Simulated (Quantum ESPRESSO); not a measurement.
**Run report: TaS$_{2}$, geometry relaxation (part 1 of 3)**

- system: TaS$_{2}$ (slab, 6 atoms in the cell)
- method: Kohn-Sham DFT of a periodic cell, LDA, GBRV 1.5 LDA, no spin polarisation (Quantum ESPRESSO 7.5)

The structure derives from an entry of the Crystallography Open Database.

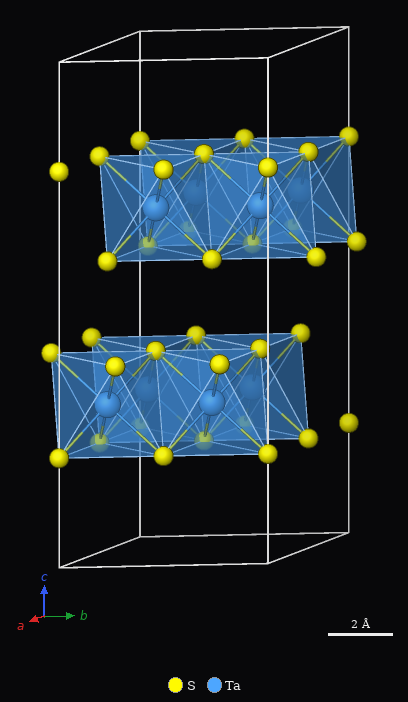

Fig. 1: The structure as given in the input (polyhedral view of the 2 × 2 repeat of the cell, with the vacuum cut short, seen slightly off an axis; polyhedra are completed across the faces of the cell). An atom can appear more than once, as a periodic image.

**Input**
```
&CONTROL
  calculation = 'relax'
  prefix = 'pwscf'
  outdir = './tmp'
  pseudo_dir = './pseudo'
  tprnfor = .true.
  disk_io = 'low'
  nstep = 30
  forc_conv_thr = 0.001
  etot_conv_thr = 0.0001
  max_seconds = 2720
/
&SYSTEM
  ibrav = 0
  nat = 6
  ntyp = 4
  ecutwfc = 50
  ecutrho = 250
  nbnd = 34
  occupations = 'smearing'
  smearing = 'mv'
  degauss = 0.00734986
/
&ELECTRONS
  conv_thr = 1.2d-07
  electron_maxstep = 150
  mixing_beta = 0.3
  mixing_mode = 'local-TF'
  tqr = .true.
/
&IONS
  upscale = 10
  ion_dynamics = 'bfgs'
/
ATOMIC_SPECIES
S     32.0600 s_lda_v1.4.uspp.F.UPF
Ta   180.9479 ta_lda_v1.uspp.F.UPF
S9    32.0600 s_lda_v1.4.uspp.F.UPF
Ta9  180.9479 ta_lda_v1.uspp.F.UPF
CELL_PARAMETERS angstrom
   3.3199981205    0.0000000000    0.0000000000
  -1.6599990601    2.8752027128    0.0000000000
   0.0000000000    0.0000000000   24.1450050000
ATOMIC_POSITIONS crystal
S9     0.0000000000    0.0000000000    0.3106232531  0 0 0
Ta9    0.6666666667    0.3333333333    0.3737488354  0 0 0
S9     0.3333333333    0.6666666667    0.4368744177  0 0 0
S      0.6666666667    0.3333333333    0.5631255823
Ta     0.3333333333    0.6666666667    0.6262511646
S      0.0000000000    0.0000000000    0.6893767469
K_POINTS automatic
9 9 1 0 0 0
```

Command:
```bash
OMP_NUM_THREADS=1 mpirun -n 2 pw.x -nk 2 -in pw.in > pw.out
```

**What the program printed**
```
This program is part of the open-source Quantum ESPRESSO suite
     for quantum simulation of materials; please cite
         "P. Giannozzi et al., J. Phys.:Condens. Matter 21 395502 (2009);
         "P. Giannozzi et al., J. Phys.:Condens. Matter 29 465901 (2017);
         "P. Giannozzi et al., J. Chem. Phys. 152 154105 (2020);
          URL
     in publications or presentations arising from this work. More details at

     Message from routine setup:
     using ibrav=0 with symmetry is DISCOURAGED, use correct ibrav instead

     K-points division:     npool     =       2
     Subspace diagonalization in iterative solution of the eigenvalue problem:
     a serial algorithm will be used

     G-vector sticks info
     --------------------
     sticks:   dense  smooth     PW     G-vecs:    dense   smooth      PW
     Sum         673     547    163               103849    74347   12263

     Using Slab Decomposition

     bravais-lattice index     =            0
     lattice parameter (alat)  =       6.2739  a.u.
     unit-cell volume          =    1555.3574 (a.u.)^3
     number of atoms/cell      =            6
     number of atomic types    =            4
     number of electrons       =        50.00
     number of Kohn-Sham states=           34
     kinetic-energy cutoff     =      50.0000  Ry
     charge density cutoff     =     250.0000  Ry
     scf convergence threshold =      1.2E-07
     mixing beta               =       0.3000
     number of iterations used =            8  local-TF  mixing
     energy convergence thresh.=      1.0E-04
     force convergence thresh. =      1.0E-03
     Exchange-correlation= SLA  PZ   NOGX NOGC
                           (   1   1   0   0   0   0   0)
     nstep                     =           30

     celldm(1)=   6.273887  celldm(2)=   0.000000  celldm(3)=   0.000000
     celldm(4)=   0.000000  celldm(5)=   0.000000  celldm(6)=   0.000000

     crystal axes: (cart. coord. in units of alat)
               a(1) = (   1.000000   0.000000   0.000000 )
               a(2) = (  -0.500000   0.866025   0.000000 )
               a(3) = (   0.000000   0.000000   7.272596 )

     reciprocal axes: (cart. coord. in units 2 pi/alat)
               b(1) = (  1.000000  0.577350 -0.000000 )
               b(2) = (  0.000000  1.154701  0.000000 )
               b(3) = (  0.000000 -0.000000  0.137502 )

     PseudoPot. # 1 for S  read from file:
     s_lda_v1.4.uspp.F.UPF
     Pseudo is Ultrasoft + core correction, Zval =  6.0
     Generated by new atomic code, or converted to UPF format
     Using radial grid of  907 points,  6 beta functions with:
                l(1) =   0
                l(2) =   0
                l(3) =   1
                l(4) =   1
                l(5) =   2
                l(6) =   2
     Q(r) pseudized with  8 coefficients,  rinner =    1.300   1.300   1.300
                                                       1.300   1.300

     PseudoPot. # 2 for Ta read from file:
     ta_lda_v1.uspp.F.UPF
     Pseudo is Ultrasoft + core correction, Zval = 13.0
     Generated by new atomic code, or converted to UPF format
     Using radial grid of  921 points,  7 beta functions with:
                l(1) =   0
                l(2) =   0
                l(3) =   1
                l(4) =   1
                l(5) =   2
                l(6) =   2
                l(7) =   3
     Q(r) pseudized with  6 coefficients,  rinner =    1.300   1.300   1.300
                                                       1.300   1.300   1.300
                                                       1.300

     PseudoPot. # 3 for S  read from file:
     s_lda_v1.4.uspp.F.UPF
     Pseudo is Ultrasoft + core correction, Zval =  6.0
     Generated by new atomic code, or converted to UPF format
     Using radial grid of  907 points,  6 beta functions with:
                l(1) =   0
                l(2) =   0
                l(3) =   1
                l(4) =   1
                l(5) =   2
                l(6) =   2
     Q(r) pseudized with  8 coefficients,  rinner =    1.300   1.300   1.300
                                                       1.300   1.300

     PseudoPot. # 4 for Ta read from file:
     ta_lda_v1.uspp.F.UPF
     Pseudo is Ultrasoft + core correction, Zval = 13.0
     Generated by new atomic code, or converted to UPF format
     Using radial grid of  921 points,  7 beta functions with:
                l(1) =   0
                l(2) =   0
                l(3) =   1
                l(4) =   1
                l(5) =   2
                l(6) =   2
                l(7) =   3
     Q(r) pseudized with  6 coefficients,  rinner =    1.300   1.300   1.300
                                                       1.300   1.300   1.300
                                                       1.300

     atomic species   valence    mass     pseudopotential
     S                 6.00    32.06000     S ( 1.00)
     Ta               13.00   180.94790     Ta( 1.00)
     S9                6.00    32.06000     S ( 1.00)
     Ta9              13.00   180.94790     Ta( 1.00)

      6 Sym. Ops. (no inversion) found

   Cartesian axes

     site n.     atom                  positions (alat units)
         1        S9     tau(   1) = (   0.0000000   0.0000000   2.2590374  )
         2        Ta9    tau(   2) = (   0.5000000   0.2886751   2.7181243  )
         3        S9     tau(   3) = (  -0.0000000   0.5773503   3.1772111  )
         4        S      tau(   4) = (   0.5000000   0.2886751   4.0953848  )
         5        Ta     tau(   5) = (  -0.0000000   0.5773503   4.5544717  )
         6        S      tau(   6) = (   0.0000000   0.0000000   5.0135586  )

     number of k points=    12  Marzari-Vanderbilt smearing, width (Ry)=  0.0073
                       cart. coord. in units 2pi/alat
        k(    1) = (   0.0000000   0.0000000   0.0000000), wk =   0.0246914
        k(    2) = (   0.0000000   0.1283001   0.0000000), wk =   0.1481481
        k(    3) = (   0.0000000   0.2566001   0.0000000), wk =   0.1481481
        k(    4) = (   0.0000000   0.3849002   0.0000000), wk =   0.1481481
        k(    5) = (   0.0000000   0.5132002   0.0000000), wk =   0.1481481
        k(    6) = (   0.1111111   0.1924501   0.0000000), wk =   0.1481481
        k(    7) = (   0.1111111   0.3207501   0.0000000), wk =   0.2962963
        k(    8) = (   0.1111111   0.4490502   0.0000000), wk =   0.2962963
        k(    9) = (   0.1111111   0.5773503   0.0000000), wk =   0.1481481
        k(   10) = (   0.2222222   0.3849002   0.0000000), wk =   0.1481481
        k(   11) = (   0.2222222   0.5132002   0.0000000), wk =   0.2962963
        k(   12) = (   0.3333333   0.5773503   0.0000000), wk =   0.0493827

     Dense  grid:   103849 G-vectors     FFT dimensions: (  32,  32, 240)

     Smooth grid:    74347 G-vectors     FFT dimensions: (  30,  30, 216)
     Real space treatment of Q(r)

     Check: negative core charge=   -0.000002

     Initializing real-space augmentation for DENSE grid
     Message from routine real_space_q:
     integrated real space q too different from target q
     Largest difference:   0.000559 for atom type # 1

     Initial potential from superposition of free atoms

     starting charge      49.9981, renormalised to      50.0000

     negative rho (up, down):  1.853E-01 0.000E+00
     Starting wfcs are   42 randomized atomic wfcs

     Self-consistent Calculation

     iteration #  1     ecut=    50.00 Ry     beta= 0.30
     Davidson diagonalization with overlap
     ethr =  1.00E-02,  avg # of iterations =  3.2

     Threshold (ethr) on eigenvalues was too large:
     Diagonalizing with lowered threshold

     Davidson diagonalization with overlap
     ethr =  4.46E-04,  avg # of iterations =  5.5

     negative rho (up, down):  1.865E-01 0.000E+00

     total energy              =    -380.71264467 Ry
     estimated scf accuracy    <       0.24988972 Ry

     iteration #  2     ecut=    50.00 Ry     beta= 0.30
     Davidson diagonalization with overlap
     ethr =  5.00E-04,  avg # of iterations =  1.0

     negative rho (up, down):  1.908E-01 0.000E+00

     total energy              =    -380.65779938 Ry
     estimated scf accuracy    <       0.13531907 Ry

     iteration #  3     ecut=    50.00 Ry     beta= 0.30
     Davidson diagonalization with overlap
     ethr =  2.71E-04,  avg # of iterations =  2.0

     negative rho (up, down):  1.941E-01 0.000E+00

     total energy              =    -380.67486628 Ry
     estimated scf accuracy    <       0.02203718 Ry

     iteration #  4     ecut=    50.00 Ry     beta= 0.30
     Davidson diagonalization with overlap
     ethr =  4.41E-05,  avg # of iterations =  5.0

     negative rho (up, down):  1.973E-01 0.000E+00

     total energy              =    -380.67362327 Ry
     estimated scf accuracy    <       0.00959963 Ry

     iteration #  5     ecut=    50.00 Ry     beta= 0.30
     Davidson diagonalization with overlap
     ethr =  1.92E-05,  avg # of iterations =  4.0

     negative rho (up, down):  1.953E-01 0.000E+00

     total energy              =    -380.67547641 Ry
     estimated scf accuracy    <       0.00207696 Ry

     iteration #  6     ecut=    50.00 Ry     beta= 0.30
     Davidson diagonalization with overlap
     ethr =  4.15E-06,  avg # of iterations =  4.5

     negative rho (up, down):  1.956E-01 0.000E+00

     total energy              =    -380.67488282 Ry
     estimated scf accuracy    <       0.00784503 Ry

     iteration #  7     ecut=    50.00 Ry     beta= 0.30
     Davidson diagonalization with overlap
     ethr =  4.15E-06,  avg # of iterations =  2.0

     negative rho (up, down):  1.952E-01 0.000E+00

     total energy              =    -380.67569670 Ry
     estimated scf accuracy    <       0.00074939 Ry

     iteration #  8     ecut=    50.00 Ry     beta= 0.30
     Davidson diagonalization with overlap
     ethr =  1.50E-06,  avg # of iterations =  2.9

     negative rho (up, down):  1.964E-01 0.000E+00

     total energy              =    -380.67559158 Ry
     estimated scf accuracy    <       0.00065024 Ry

     iteration #  9     ecut=    50.00 Ry     beta= 0.30
     Davidson diagonalization with overlap
     ethr =  1.30E-06,  avg # of iterations =  2.0

     negative rho (up, down):  1.965E-01 0.000E+00

     total energy              =    -380.67563798 Ry
     estimated scf accuracy    <       0.00011638 Ry

     iteration # 10     ecut=    50.00 Ry     beta= 0.30
     Davidson diagonalization with overlap
     ethr =  2.33E-07,  avg # of iterations =  2.9

     negative rho (up, down):  1.961E-01 0.000E+00

     total energy              =    -380.67570056 Ry
     estimated scf accuracy    <       0.00002842 Ry

[... 95 further cycles ...]
     iteration #  5     ecut=    50.00 Ry     beta= 0.30
     Davidson diagonalization with overlap
     ethr =  5.55E-10,  avg # of iterations =  4.0

     negative rho (up, down):  1.960E-01 0.000E+00

     total energy              =    -380.67628958 Ry
     estimated scf accuracy    <       0.00000022 Ry

     iteration #  6     ecut=    50.00 Ry     beta= 0.30
     Davidson diagonalization with overlap
     ethr =  4.50E-10,  avg # of iterations =  1.6

     negative rho (up, down):  1.960E-01 0.000E+00

     total energy              =    -380.67628960 Ry
     estimated scf accuracy    <       0.00000003 Ry

     iteration #  7     ecut=    50.00 Ry     beta= 0.30
     Davidson diagonalization with overlap
     ethr =  6.18E-11,  avg # of iterations =  3.7

     negative rho (up, down):  1.960E-01 0.000E+00

     End of self-consistent calculation

          k = 0.0000 0.0000 0.0000 (  9241 PWs)   bands (ev):

   -66.2764 -66.2742 -32.7510 -32.7505 -32.6906 -32.6906 -32.6900 -32.6900
   -12.4588 -12.2833 -10.9310 -10.6416  -4.2947  -3.5827  -1.4317  -1.4317
    -1.3939  -1.3939  -0.7296   0.4629   1.7909   1.7909   1.8829   1.8829
     2.5393   2.5393   2.5588   2.5588   2.6657   3.2010   6.5600   6.5600
     6.6416   6.6416

          k = 0.0000 0.1283 0.0000 (  9213 PWs)   bands (ev):

   -66.2746 -66.2724 -32.7437 -32.7432 -32.7292 -32.7286 -32.6994 -32.6989
   -12.2657 -12.0894 -10.8959 -10.6272  -4.0710  -3.3699  -2.0768  -1.8343
    -1.3392  -1.2962  -0.1298   0.4655   0.5661   0.7528   1.1249   1.2136
     2.4696   2.5963   3.2142   3.2327   3.2951   3.6941   6.0198   6.1605
     6.4664   6.6269

          k = 0.0000 0.2566 0.0000 (  9266 PWs)   bands (ev):

   -66.2703 -66.2681 -32.8263 -32.8253 -32.7248 -32.7244 -32.7217 -32.7211
   -11.7448 -11.5697 -10.7963 -10.5839  -3.5329  -2.9441  -2.6543  -2.2819
    -1.3544  -1.2821  -1.2127  -1.1528   0.2924   0.5290   0.6288   0.6678
     1.9295   2.1505   3.7896   3.9635   4.0552   4.2797   5.8238   6.2759
     6.5214   6.7415

          k = 0.0000 0.3849 0.0000 (  9264 PWs)   bands (ev):

   -66.2653 -66.2631 -32.9342 -32.9329 -32.7469 -32.7462 -32.7033 -32.7030
   -11.1343 -10.9827 -10.5823 -10.4381  -3.5598  -3.3477  -2.8996  -2.5402
    -2.2023  -1.6467  -1.3129  -1.2361  -0.1119  -0.0073   0.4152   0.5457
     1.3987   1.6915   4.4603   4.5054   4.5798   4.8684   6.6974   6.7788
     7.0712   7.2363

          k = 0.0000 0.5132 0.0000 (  9284 PWs)   bands (ev):

   -66.2621 -66.2598 -33.0034 -33.0019 -32.7633 -32.7626 -32.6893 -32.6890
   -10.8786 -10.7917 -10.1580 -10.0658  -4.4178  -4.2410  -2.8173  -2.4650
    -2.0314  -1.5621  -1.4755  -1.3922  -0.4363  -0.2650   0.4856   0.6505
     1.1794   1.4463   4.9650   4.9820   5.3513   5.5107   6.9037   6.9488
     7.3150   7.3719

          k = 0.1111 0.1925 0.0000 (  9225 PWs)   bands (ev):

   -66.2716 -66.2694 -32.7936 -32.7927 -32.7310 -32.7306 -32.7180 -32.7174
   -11.9062 -11.7297 -10.8305 -10.6005  -3.6665  -3.0036  -2.5624  -2.2302
    -1.3700  -1.3152  -0.5435  -0.4411  -0.0679   0.2271   0.5643   0.8481
     2.5882   2.7154   3.2086   3.3528   3.9649   4.3505   6.0587   6.1376
     6.2062   6.4124

          k = 0.1111 0.3208 0.0000 (  9285 PWs)   bands (ev):

   -66.2669 -66.2647 -32.8878 -32.8867 -32.7506 -32.7499 -32.7102 -32.7098
   -11.3061 -11.1375 -10.7029 -10.5396  -3.2621  -2.8323  -2.7157  -2.4074
    -2.2717  -1.9126  -1.2074  -1.0794  -0.4577  -0.2424   0.3468   0.4357
     2.2821   2.5024   3.4450   3.7646   4.7704   5.0085   5.8448   6.1822
     6.8467   7.2186

          k = 0.1111 0.4491 0.0000 (  9307 PWs)   bands (ev):

   -66.2628 -66.2606 -32.9689 -32.9674 -32.7787 -32.7779 -32.6926 -32.6923
   -10.8524 -10.7366 -10.3809 -10.2727  -3.8810  -3.6979  -2.9569  -2.6205
    -1.9734  -1.6017  -1.5168  -1.2578  -0.5957  -0.4219  -0.2618  -0.0398
     2.0613   2.2838   4.1472   4.4068   5.3358   5.3864   6.0860   6.5857
     7.5516   7.8812

          k = 0.1111 0.5774 0.0000 (  9327 PWs)   bands (ev):

   -66.2612 -66.2590 -33.0005 -32.9990 -32.7898 -32.7890 -32.6856 -32.6854
   -10.7603 -10.6918 -10.0914 -10.0258  -4.3713  -4.2077  -2.6578  -2.6176
    -2.0987  -1.6924  -1.5106  -1.3100  -0.5986  -0.3924  -0.3617  -0.1549
     1.9278   2.1936   4.8221   4.9300   5.3304   5.3916   6.3164   6.7699
     7.2170   7.6116

          k = 0.2222 0.3849 0.0000 (  9329 PWs)   bands (ev):

   -66.2631 -66.2609 -32.9392 -32.9379 -32.8013 -32.8004 -32.6939 -32.6936
   -10.7569 -10.5997 -10.5558 -10.4766  -3.2336  -3.2101  -3.0452  -2.7582
    -2.0567  -1.6519  -1.5459  -1.3497  -1.3111  -1.0022  -0.2470   0.1301
     3.0481   3.0890   3.2134   3.6267   5.3061   5.3843   5.6299   6.1556
     7.6338   8.0989

          k = 0.2222 0.5132 0.0000 (  9327 PWs)   bands (ev):

   -66.2606 -66.2584 -32.9632 -32.9618 -32.8435 -32.8425 -32.6833 -32.6831
   -10.5391 -10.4725 -10.2304 -10.1753  -3.7668  -3.6392  -2.9197  -2.7499
    -2.1069  -1.9518  -1.6735  -1.4120  -1.2955  -0.9519  -0.7614  -0.2903
     2.8961   3.1422   4.0383   4.2520   5.0617   5.1137   5.8517   6.4639
     7.5212   7.9846

          k = 0.3333 0.5774 0.0000 (  9309 PWs)   bands (ev):

   -66.2598 -66.2575 -32.9152 -32.9149 -32.9138 -32.9138 -32.6796 -32.6794
   -10.2979 -10.2920 -10.2602 -10.2384  -3.1333  -3.1205  -3.0950  -2.9105
    -2.8864  -2.7810  -1.4809  -1.4799  -1.1307  -1.1177  -0.7039  -0.7036
     3.8621   3.8692   3.8789   4.1201   4.1280   4.2950   6.4518   6.9016
     6.9037   7.4674

     the Fermi energy is     2.3434 ev

!    total energy              =    -380.67628961 Ry
     estimated scf accuracy    <       0.00000001 Ry
     smearing contrib. (-TS)   =       0.00011919 Ry
     internal energy E=F+TS    =    -380.67640879 Ry

     The total energy is F=E-TS. E is the sum of the following terms:
     one-electron contribution =   -2188.48981866 Ry
     hartree contribution      =    1098.91842974 Ry
     xc contribution           =    -117.87395931 Ry
     ewald contribution        =     826.76893943 Ry

     convergence has been achieved in   7 iterations

     negative rho (up, down):  1.960E-01 0.000E+00

     Forces acting on atoms (cartesian axes, Ry/au):

     atom    1 type  3   force =     0.00000000   -0.00000000    0.00173382
     atom    2 type  4   force =     0.00000000    0.00000000   -0.00057536
     atom    3 type  3   force =     0.00000000   -0.00000000   -0.00139276
     atom    4 type  1   force =     0.00000000    0.00000000   -0.00025643
     atom    5 type  2   force =     0.00000000    0.00000000   -0.00175477
     atom    6 type  1   force =     0.00000000    0.00000000    0.00224550

     Total force =     0.002861     Total SCF correction =     0.000268
     Energy error            =      5.0E-05 Ry
     Gradient error          =      2.2E-03 Ry/Bohr

     number of scf cycles    =  15
     number of bfgs steps    =  14

     energy             old  =    -380.6762395834 Ry
     energy             new  =    -380.6762896092 Ry

     CASE: energy            _new < energy            _old

     new trust radius        =       0.0166298285 bohr
     new conv_thr            =       0.0000000120 Ry
```

Cost: the LDA relaxation behind this (6 atoms in its input) took 9.7 min on 2 MPI ranks of Arm Neoverse V2. The host was shared, so the time is rough.
